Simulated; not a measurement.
# AlNH+ (triplet): wave-function methods side by side, 6-31G

How much of the correlation energy of AlNH+ (triplet) does each wave-function method recover here?

Method: 6-31G, core rule «outside noble gas», up to 6 orbitals frozen; program: unnamed code, Gaussian basis.

To be run: UHF; CCSD(T) on ROHF; CCSD(T) on UHF; BCCD(T) on ROHF; CISD; CCSDT(Q) on ROHF; CCSDT(Q) on UHF; CISDTQ; CCSDTQ on ROHF; CCSDTQ on UHF; CASSCF and MRCISD+Q, 8 electrons in 9 orbitals; CASSCF and NEVPT4(SD), 8 electrons in 9 orbitals; CASSCF and NEVPT2, 8 electrons in 9 orbitals; Full CI.

18 further runs of the same task are left out: 3 for a known fault of the program, 5 that didn't finish, 10 set aside as unsound or not needed.

## Step 1: What is computed

The geometry is a PBE0/def2-TZVP stationary point (not a proven minimum) of the parent state, kept for this charge and spin.

3 atoms, charge 1, spin multiplicity 3.

Atoms are counted from 1 here; the program's logs count them from 0.

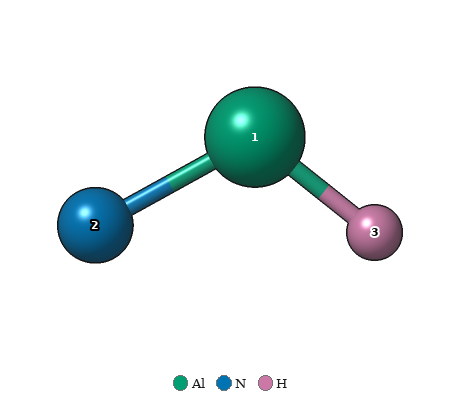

The structure; aluminium teal, nitrogen blue, hydrogen pink; atoms are numbered from 1 in the order of the file.

In the tables R marks a restricted open-shell determinant and U an unrestricted one; 'valence' is the active space of 8 electrons in 9 orbitals; energies count from the table's Hartree-Fock row.

## Step 2: UHF

in.yaml

```yaml
crystal:
  periodic: [false, false, false]
  atoms:
    - {symbol: Al, position_ang: [0.000000, -0.104664, 0.617425]}
    - {symbol: N, position_ang: [0.000000, 0.107524, -1.289743]}
    - {symbol: H, position_ang: [0.000000, 1.307572, 1.394905]}
basis:
  gaussian: {orbitals: 6-31G}
total_charge: 1
magnetization: {spin_polarized: true, initial_magnetization: 2}
hamiltonian: {xc: hf}
output: {orbitals: {seedname: orbitals}}
```

The run is started by

```console
$ dft run in.yaml --threads 1 --pin off --events-out ev --progress --plain --max-ram 2393MiB
```

Log:

```text
Functional definition: HF
  name "HF"
  cite "Fock, Z. Phys. 61, 126 (1930) doi:10.1007/BF01340294"
  parent pbe
  exchange = exact_x
  correlation = 0
302 factors; integrals over basis functions are off by at most 1.5e-4 eV
mean field evaluation 1: about -8058.8190 eV, gradient 3.4e1 eV
mean field evaluation 2: about -8058.8662 eV, gradient 3.4e1 eV
mean field evaluation 4: about -8067.7031 eV, gradient 4.5e0 eV
mean field evaluation 8: about -8068.7972 eV, gradient 1.5e0 eV
mean field evaluation 16: about -8069.0109 eV, gradient 9.8e-3 eV
mean field evaluation 32: about -8056.6221 eV, gradient 2.2e1 eV
mean field evaluation 64: about -8062.8258 eV, gradient 1.1e1 eV
mean field evaluation 96: about -8064.2039 eV, gradient 4.8e0 eV
mean field evaluation 128: about -8064.4167 eV, gradient 3.3e0 eV
mean field evaluation 160: about -8063.0111 eV, gradient 1.6e1 eV
mean field evaluation 192: about -8063.4712 eV, gradient 1.6e1 eV
mean field evaluation 224: about -8062.5620 eV, gradient 2.0e1 eV
mean field -8069.01090478 eV, -296.5306813785 hartree, gradient 5.5e-5 eV, S^2 2.721709; 4 other end points of the search recorded, 0 dependent functions left out
reference -8069.01090478 eV, -296.5306813785 hartree; 11, 9 occupied and 13, 15 virtual orbitals, 302 factors
Total energy: -8069.01090478 eV, -296.5306813785 hartree
```

Run time: 0.3 s. Hardware: 1 thread of Arm Neoverse V2, shared host.

From the report: ⟨S²⟩ of the determinant 2.722 (pure triplet: 2.00). The determinant is far from a pure spin state, so its energy mixes those of several spin states (harmless only where they are near-degenerate, as at dissociation).

## Step 3: CCSD(T) on ROHF

Changes to in.yaml since step 2:

```diff
@@ -9,4 +9,3 @@
 total_charge: 1
-magnetization: {spin_polarized: true, initial_magnetization: 2}
-hamiltonian: {xc: hf}
-output: {orbitals: {seedname: orbitals}}
+magnetization: {spin_polarized: false, initial_magnetization: 2}
+correlation: {method: ccsd_t, electrons: outside_noble_gas}
```

Same command.

Log, cut to the lines that bear on the results:

```text
Functional definition: HF
  name "HF"
  cite "Fock, Z. Phys. 61, 126 (1930) doi:10.1007/BF01340294"
  parent pbe
[...]
302 factors; integrals over basis functions are off by at most 1.5e-4 eV
[...]
mean field -8068.18158990 eV, -296.5002046189 hartree, gradient 2.8e-6 eV, S^2 2.000000; 9 other end points of the search recorded, 0 dependent functions left out
[...]
determinant -8068.18158990 eV, -296.5002046189 hartree, with singles and doubles -8071.47015124 eV, -296.6210570192 hartree
determinant -8066.55379272 eV, -296.4403841758 hartree, with singles and doubles -8069.87779745 eV, -296.5625390965 hartree
determinant -8066.47356663 eV, -296.4374359213 hartree, with singles and doubles -8069.73699420 eV, -296.5573646727 hartree
determinant -8065.03711576 eV, -296.3846473258 hartree, with singles and doubles -8067.55536885 eV, -296.4771914199 hartree
determinant -8067.48318748 eV, -296.4745388035 hartree, with singles and doubles -8071.48669897 eV, -296.6216651370 hartree
determinant -8067.48318748 eV, -296.4745388035 hartree, with singles and doubles -8071.49138960 eV, -296.6218375143 hartree
determinant -8068.18158990 eV, -296.5002046189 hartree, with singles and doubles -8071.49420225 eV, -296.6219408774 hartree
unrestricted determinant -8069.01090478 eV, -296.5306813785 hartree, S^2 2.7217
6 core orbitals not correlated: weight in the atoms' cores, before any rotation towards them, 1.000 or more for the frozen orbitals, at most 0.000 for the correlated occupied ones
reference -8068.18158990 eV, -296.5002046189 hartree; 5, 3 occupied and 13, 15 virtual orbitals, 302 factors
second order -2.44365005 eV of doubles, -0.04701948 eV of singles
cycle   1  -3.31261461 eV  change   -2.3e-6 eV  update   4.5e-6
perturbative correction -0.11600769 eV, -0.0042632040 hartree
Total energy: -8071.61021220 eV, -296.6262041646 hartree
```

It took 1 s on 1 thread of Arm Neoverse V2, shared host.

From the report: correlation -3.4286 eV; T1 0.079; largest double amplitude 0.11.

## Step 4: CCSD(T) on UHF

Changes to in.yaml since step 3:

```diff
@@ -9,3 +9,3 @@
 total_charge: 1
-magnetization: {spin_polarized: false, initial_magnetization: 2}
+magnetization: {spin_polarized: true, initial_magnetization: 2}
 correlation: {method: ccsd_t, electrons: outside_noble_gas}
```

Same command.

Log, cut to the lines that bear on the results:

```text
Functional definition: HF
  name "HF"
  cite "Fock, Z. Phys. 61, 126 (1930) doi:10.1007/BF01340294"
  parent pbe
[...]
302 factors; integrals over basis functions are off by at most 1.5e-4 eV
[...]
mean field -8069.01090478 eV, -296.5306813785 hartree, gradient 1.1e-6 eV, S^2 2.721707; 7 other end points of the search recorded, 0 dependent functions left out
determinant -8069.01090478 eV, -296.5306813785 hartree, with singles and doubles -8071.45815105 eV, -296.6206160202 hartree
determinant -8066.87605503 eV, -296.4522270974 hartree, with singles and doubles -8069.84505276 eV, -296.5613357514 hartree
determinant -8066.85789930 eV, -296.4515598865 hartree, with singles and doubles -8069.89132522 eV, -296.5630362330 hartree
determinant -8066.20146234 eV, -296.4274362733 hartree, with singles and doubles -8068.69459841 eV, -296.5190573340 hartree
6 core orbitals not correlated: weight in the atoms' cores, before any rotation towards them, 1.000 or more for the frozen orbitals, at most 0.000 for the correlated occupied ones
reference -8069.01090478 eV, -296.5306813785 hartree; 5, 3 occupied and 13, 15 virtual orbitals, 302 factors
second order -1.55946357 eV of doubles, -0.00000000 eV of singles
cycle   1  -2.44943523 eV  change   -2.2e-3 eV  update   9.3e-3
[...]
cycle  14  -2.50475336 eV  change    3.5e-6 eV  update   5.2e-6
perturbative correction -0.07660566 eV, -0.0028152062 hartree
Total energy: -8071.59226380 eV, -296.6255445727 hartree
```

Run time: 1.2 s. Hardware: 1 thread of Arm Neoverse V2, shared host.

From the report: ⟨S²⟩ of the determinant 2.722 (pure triplet: 2.00); correlation -2.5814 eV; T1 0.096; largest double amplitude 0.10. The determinant is far from a pure spin state, so its energy mixes those of several spin states (harmless only where they are near-degenerate, as at dissociation).

## Step 5: BCCD(T) on ROHF

Changes to in.yaml since step 4:

```diff
@@ -9,3 +9,3 @@
 total_charge: 1
-magnetization: {spin_polarized: true, initial_magnetization: 2}
-correlation: {method: ccsd_t, electrons: outside_noble_gas}
+magnetization: {spin_polarized: false, initial_magnetization: 2}
+correlation: {method: bccd_t, electrons: outside_noble_gas}
```

The command is unchanged.

Log, cut to the lines that bear on the results:

```text
Functional definition: HF
  name "HF"
  cite "Fock, Z. Phys. 61, 126 (1930) doi:10.1007/BF01340294"
  parent pbe
[...]
302 factors; integrals over basis functions are off by at most 1.5e-4 eV
[...]
mean field -8068.18158990 eV, -296.5002046189 hartree, gradient 2.8e-6 eV, S^2 2.000000; 9 other end points of the search recorded, 0 dependent functions left out
[...]
determinant -8068.18158990 eV, -296.5002046189 hartree, with singles and doubles -8071.47015124 eV, -296.6210570192 hartree
determinant -8066.55379272 eV, -296.4403841758 hartree, with singles and doubles -8069.87779745 eV, -296.5625390965 hartree
determinant -8066.47356663 eV, -296.4374359213 hartree, with singles and doubles -8069.73699420 eV, -296.5573646727 hartree
determinant -8065.03711576 eV, -296.3846473258 hartree, with singles and doubles -8067.55536885 eV, -296.4771914199 hartree
determinant -8067.48318748 eV, -296.4745388035 hartree, with singles and doubles -8071.48669897 eV, -296.6216651370 hartree
determinant -8067.48318748 eV, -296.4745388035 hartree, with singles and doubles -8071.49138960 eV, -296.6218375143 hartree
determinant -8068.18158990 eV, -296.5002046189 hartree, with singles and doubles -8071.49420225 eV, -296.6219408774 hartree
unrestricted determinant -8069.01090478 eV, -296.5306813785 hartree, S^2 2.7217
6 core orbitals not correlated: weight in the atoms' cores, before any rotation towards them, 1.000 or more for the frozen orbitals, at most 0.000 for the correlated occupied ones
reference -8068.18158990 eV, -296.5002046189 hartree; 5, 3 occupied and 13, 15 virtual orbitals, 302 factors
second order -2.44365005 eV of doubles, -0.04701948 eV of singles
cycle   1  -3.31125521 eV  change    1.4e-3 eV  update   4.3e-2
[...]
cycle  20  -3.30510851 eV  change    1.4e-6 eV  update   2.5e-6
perturbative correction -0.10844773 eV, -0.0039853804 hartree
Total energy: -8071.59514613 eV, -296.6256504967 hartree
```

Wall time 1.2 s (1 thread of Arm Neoverse V2, shared host).

From the report: correlation -3.4136 eV; largest double amplitude 0.10.

## Step 6: CISD

Changes to in.yaml since step 5:

```diff
@@ -10,2 +10,2 @@
 magnetization: {spin_polarized: false, initial_magnetization: 2}
-correlation: {method: bccd_t, electrons: outside_noble_gas}
+correlation: {active_space: {ras: {orbitals: [3, 2, 13], electrons: 8, max_holes: 2, max_particles: 2}, fixed_orbitals: true}}
```

The command is unchanged.

Log:

```text
Functional definition: HF
  name "HF"
  cite "Fock, Z. Phys. 61, 126 (1930) doi:10.1007/BF01340294"
  parent pbe
  exchange = exact_x
  correlation = 0
302 factors; integrals over basis functions are off by at most 1.5e-4 eV
mean field evaluation 1: about -8057.1536 eV, gradient 4.4e1 eV
mean field evaluation 2: about -8057.1885 eV, gradient 4.4e1 eV
mean field evaluation 4: about -8066.2983 eV, gradient 1.4e1 eV
mean field evaluation 8: about -8068.1158 eV, gradient 1.9e0 eV
mean field evaluation 16: about -8068.1816 eV, gradient 8.0e-3 eV
mean field evaluation 32: about -8066.5538 eV, gradient 2.4e-6 eV
mean field evaluation 64: about -8066.8637 eV, gradient 2.1e0 eV
mean field evaluation 96: about -8060.3136 eV, gradient 6.2e0 eV
mean field -8068.18158990 eV, -296.5002046189 hartree, gradient 2.8e-6 eV, S^2 2.000000; 7 other end points of the search recorded, 0 dependent functions left out
reference -8068.18158990 eV, -296.5002046189 hartree; 11, 9 occupied and 13, 15 virtual orbitals, 302 factors
state -8071.30435840 eV, -296.6149642445 hartree
Total energy: -8071.30435840 eV, -296.6149642445 hartree
```

It took 0.48 s on 1 thread of Arm Neoverse V2, shared host.

From the report: 7,600 determinants.

## Step 7: CCSDT(Q) on ROHF

Changes to in.yaml since step 6:

```diff
@@ -10,2 +10,2 @@
 magnetization: {spin_polarized: false, initial_magnetization: 2}
-correlation: {active_space: {ras: {orbitals: [3, 2, 13], electrons: 8, max_holes: 2, max_particles: 2}, fixed_orbitals: true}}
+correlation: {method: ccsdt_q, electrons: outside_noble_gas}
```

Same command.

Log, cut to the lines that bear on the results:

```text
Functional definition: HF
  name "HF"
  cite "Fock, Z. Phys. 61, 126 (1930) doi:10.1007/BF01340294"
  parent pbe
[...]
515 factors; integrals over basis functions are off by at most 1.0e-7 eV
[...]
mean field -8068.18167864 eV, -296.5002078800 hartree, gradient 3.0e-6 eV, S^2 2.000000; 9 other end points of the search recorded, 0 dependent functions left out
[...]
determinant -8068.18167864 eV, -296.5002078800 hartree, with singles and doubles -8071.47024905 eV, -296.6210606136 hartree
determinant -8066.55389692 eV, -296.4403880051 hartree, with singles and doubles -8069.87790372 eV, -296.5625430020 hartree
determinant -8066.47367096 eV, -296.4374397555 hartree, with singles and doubles -8069.73711199 eV, -296.5573690015 hartree
determinant -8065.03723861 eV, -296.3846518404 hartree, with singles and doubles -8067.55549738 eV, -296.4771961433 hartree
determinant -8067.48326194 eV, -296.4745415398 hartree, with singles and doubles -8071.48679624 eV, -296.6216687115 hartree
determinant -8067.48326194 eV, -296.4745415398 hartree, with singles and doubles -8071.49148747 eV, -296.6218411110 hartree
determinant -8068.18167864 eV, -296.5002078800 hartree, with singles and doubles -8071.49429938 eV, -296.6219444468 hartree
unrestricted determinant -8069.01100850 eV, -296.5306851903 hartree, S^2 2.7217
6 core orbitals not correlated: weight in the atoms' cores, before any rotation towards them, 1.000 or more for the frozen orbitals, at most 0.000 for the correlated occupied ones
reference -8068.18167864 eV, -296.5002078800 hartree; 5, 3 occupied and 13, 15 virtual orbitals, 515 factors
second order -2.44367065 eV of doubles, -0.04701877 eV of singles
cycle   1  -2.85786274 eV  change   -3.6e-1 eV  update   1.0e-1
[...]
cycle  34  -3.46631769 eV  change   -3.2e-7 eV  update   2.7e-7
perturbative correction -0.00961571 eV, -0.0003533708 hartree
Total energy: -8071.65761204 eV, -296.6279460764 hartree
```

It took 3.3 s on 1 thread of Arm Neoverse V2, shared host.

From the report: correlation -3.4759 eV; T1 0.078; largest double amplitude 0.14.

## Step 8: CCSDT(Q) on UHF

Changes to in.yaml since step 7:

```diff
@@ -9,3 +9,3 @@
 total_charge: 1
-magnetization: {spin_polarized: false, initial_magnetization: 2}
+magnetization: {spin_polarized: true, initial_magnetization: 2}
 correlation: {method: ccsdt_q, electrons: outside_noble_gas}
```

Same command.

Log, cut to the lines that bear on the results:

```text
Functional definition: HF
  name "HF"
  cite "Fock, Z. Phys. 61, 126 (1930) doi:10.1007/BF01340294"
  parent pbe
[...]
515 factors; integrals over basis functions are off by at most 1.0e-7 eV
[...]
mean field -8069.01100850 eV, -296.5306851903 hartree, gradient 1.1e-6 eV, S^2 2.721713; 7 other end points of the search recorded, 0 dependent functions left out
determinant -8069.01100850 eV, -296.5306851903 hartree, with singles and doubles -8071.45824713 eV, -296.6206195513 hartree
determinant -8066.87615917 eV, -296.4522309243 hartree, with singles and doubles -8069.84516047 eV, -296.5613397097 hartree
determinant -8066.85800628 eV, -296.4515638182 hartree, with singles and doubles -8069.89143055 eV, -296.5630401038 hartree
determinant -8066.20158630 eV, -296.4274408285 hartree, with singles and doubles -8068.69473984 eV, -296.5190625313 hartree
6 core orbitals not correlated: weight in the atoms' cores, before any rotation towards them, 1.000 or more for the frozen orbitals, at most 0.000 for the correlated occupied ones
reference -8069.01100850 eV, -296.5306851903 hartree; 5, 3 occupied and 13, 15 virtual orbitals, 515 factors
second order -1.55946356 eV of doubles, -0.00000000 eV of singles
cycle   1  -1.90341406 eV  change   -3.4e-1 eV  update   7.5e-2
[...]
cycle  34  -2.63737238 eV  change    3.2e-8 eV  update   1.0e-7
perturbative correction -0.01120782 eV, -0.0004118799 hartree
Total energy: -8071.65958870 eV, -296.6280187174 hartree
```

Run time: 3.2 s. Hardware: 1 thread of Arm Neoverse V2, shared host.

From the report: ⟨S²⟩ of the determinant 2.722 (pure triplet: 2.00); correlation -2.6486 eV; T1 0.109; largest double amplitude 0.14. The determinant is far from a pure spin state, so its energy mixes those of several spin states (harmless only where they are near-degenerate, as at dissociation).

## Step 9: CISDTQ

Changes to in.yaml since step 8:

```diff
@@ -9,3 +9,3 @@
 total_charge: 1
-magnetization: {spin_polarized: true, initial_magnetization: 2}
-correlation: {method: ccsdt_q, electrons: outside_noble_gas}
+magnetization: {spin_polarized: false, initial_magnetization: 2}
+correlation: {active_space: {ras: {orbitals: [3, 2, 13], electrons: 8, max_holes: 4, max_particles: 4}, fixed_orbitals: true}}
```

The command is unchanged.

Log:

```text
Functional definition: HF
  name "HF"
  cite "Fock, Z. Phys. 61, 126 (1930) doi:10.1007/BF01340294"
  parent pbe
  exchange = exact_x
  correlation = 0
302 factors; integrals over basis functions are off by at most 1.5e-4 eV
mean field evaluation 1: about -8057.1536 eV, gradient 4.4e1 eV
mean field evaluation 2: about -8057.1885 eV, gradient 4.4e1 eV
mean field evaluation 4: about -8066.2983 eV, gradient 1.4e1 eV
mean field evaluation 8: about -8068.1158 eV, gradient 1.9e0 eV
mean field evaluation 16: about -8068.1816 eV, gradient 8.0e-3 eV
mean field evaluation 32: about -8066.5538 eV, gradient 2.4e-6 eV
mean field evaluation 64: about -8066.8637 eV, gradient 2.1e0 eV
mean field evaluation 96: about -8060.3136 eV, gradient 6.2e0 eV
mean field -8068.18158990 eV, -296.5002046189 hartree, gradient 2.8e-6 eV, S^2 2.000000; 7 other end points of the search recorded, 0 dependent functions left out
reference -8068.18158990 eV, -296.5002046189 hartree; 11, 9 occupied and 13, 15 virtual orbitals, 302 factors
state -8071.64858490 eV, -296.6276143350 hartree
Total energy: -8071.64858490 eV, -296.6276143350 hartree
```

It took 3.4 s on 1 thread of Arm Neoverse V2, shared host.

From the report: 551,340 determinants.

## Step 10: CCSDTQ on ROHF

Changes to in.yaml since step 9:

```diff
@@ -10,2 +10,2 @@
 magnetization: {spin_polarized: false, initial_magnetization: 2}
-correlation: {active_space: {ras: {orbitals: [3, 2, 13], electrons: 8, max_holes: 4, max_particles: 4}, fixed_orbitals: true}}
+correlation: {method: ccsdtq, electrons: outside_noble_gas}
```

Launched as before.

Log, cut to the lines that bear on the results:

```text
Functional definition: HF
  name "HF"
  cite "Fock, Z. Phys. 61, 126 (1930) doi:10.1007/BF01340294"
  parent pbe
[...]
515 factors; integrals over basis functions are off by at most 1.0e-7 eV
[...]
mean field -8068.18167864 eV, -296.5002078800 hartree, gradient 3.0e-6 eV, S^2 2.000000; 9 other end points of the search recorded, 0 dependent functions left out
[...]
determinant -8068.18167864 eV, -296.5002078800 hartree, with singles and doubles -8071.47024905 eV, -296.6210606136 hartree
determinant -8066.55389692 eV, -296.4403880051 hartree, with singles and doubles -8069.87790372 eV, -296.5625430020 hartree
determinant -8066.47367096 eV, -296.4374397555 hartree, with singles and doubles -8069.73711199 eV, -296.5573690015 hartree
determinant -8065.03723861 eV, -296.3846518404 hartree, with singles and doubles -8067.55549738 eV, -296.4771961433 hartree
determinant -8067.48326194 eV, -296.4745415398 hartree, with singles and doubles -8071.48679624 eV, -296.6216687115 hartree
determinant -8067.48326194 eV, -296.4745415398 hartree, with singles and doubles -8071.49148747 eV, -296.6218411110 hartree
determinant -8068.18167864 eV, -296.5002078800 hartree, with singles and doubles -8071.49429938 eV, -296.6219444468 hartree
unrestricted determinant -8069.01100850 eV, -296.5306851903 hartree, S^2 2.7217
6 core orbitals not correlated: weight in the atoms' cores, before any rotation towards them, 1.000 or more for the frozen orbitals, at most 0.000 for the correlated occupied ones
reference -8068.18167864 eV, -296.5002078800 hartree; 5, 3 occupied and 13, 15 virtual orbitals, 515 factors
second order -2.44367065 eV of doubles, -0.04701877 eV of singles
cycle   1  -2.85786274 eV  change   -3.6e-1 eV  update   1.0e-1
[...]
cycle  39  -3.47627319 eV  change    1.3e-7 eV  update   4.6e-7
Total energy: -8071.65795183 eV, -296.6279585634 hartree
```

Run time: 31 s. Hardware: 1 thread of Arm Neoverse V2, shared host.

From the report: correlation -3.4763 eV; T1 0.078; largest double amplitude 0.14.

## Step 11: CCSDTQ on UHF

Changes to in.yaml since step 10:

```diff
@@ -9,3 +9,3 @@
 total_charge: 1
-magnetization: {spin_polarized: false, initial_magnetization: 2}
+magnetization: {spin_polarized: true, initial_magnetization: 2}
 correlation: {method: ccsdtq, electrons: outside_noble_gas}
```

Same command.

Log, cut to the lines that bear on the results:

```text
Functional definition: HF
  name "HF"
  cite "Fock, Z. Phys. 61, 126 (1930) doi:10.1007/BF01340294"
  parent pbe
[...]
515 factors; integrals over basis functions are off by at most 1.0e-7 eV
[...]
mean field -8069.01100850 eV, -296.5306851903 hartree, gradient 1.1e-6 eV, S^2 2.721713; 7 other end points of the search recorded, 0 dependent functions left out
determinant -8069.01100850 eV, -296.5306851903 hartree, with singles and doubles -8071.45824713 eV, -296.6206195513 hartree
determinant -8066.87615917 eV, -296.4522309243 hartree, with singles and doubles -8069.84516047 eV, -296.5613397097 hartree
determinant -8066.85800628 eV, -296.4515638182 hartree, with singles and doubles -8069.89143055 eV, -296.5630401038 hartree
determinant -8066.20158630 eV, -296.4274408285 hartree, with singles and doubles -8068.69473984 eV, -296.5190625313 hartree
6 core orbitals not correlated: weight in the atoms' cores, before any rotation towards them, 1.000 or more for the frozen orbitals, at most 0.000 for the correlated occupied ones
reference -8069.01100850 eV, -296.5306851903 hartree; 5, 3 occupied and 13, 15 virtual orbitals, 515 factors
second order -1.55946356 eV of doubles, -0.00000000 eV of singles
cycle   1  -1.90341406 eV  change   -3.4e-1 eV  update   7.5e-2
[...]
cycle  44  -2.64757529 eV  change   -2.4e-7 eV  update   1.2e-7
Total energy: -8071.65858379 eV, -296.6279817877 hartree
```

Wall time 34 s (1 thread of Arm Neoverse V2, shared host).

From the report: ⟨S²⟩ of the determinant 2.722 (pure triplet: 2.00); correlation -2.6476 eV; T1 0.110; largest double amplitude 0.15. The determinant is far from a pure spin state, so its energy mixes those of several spin states (harmless only where they are near-degenerate, as at dissociation).

[end of part 1 of 2]
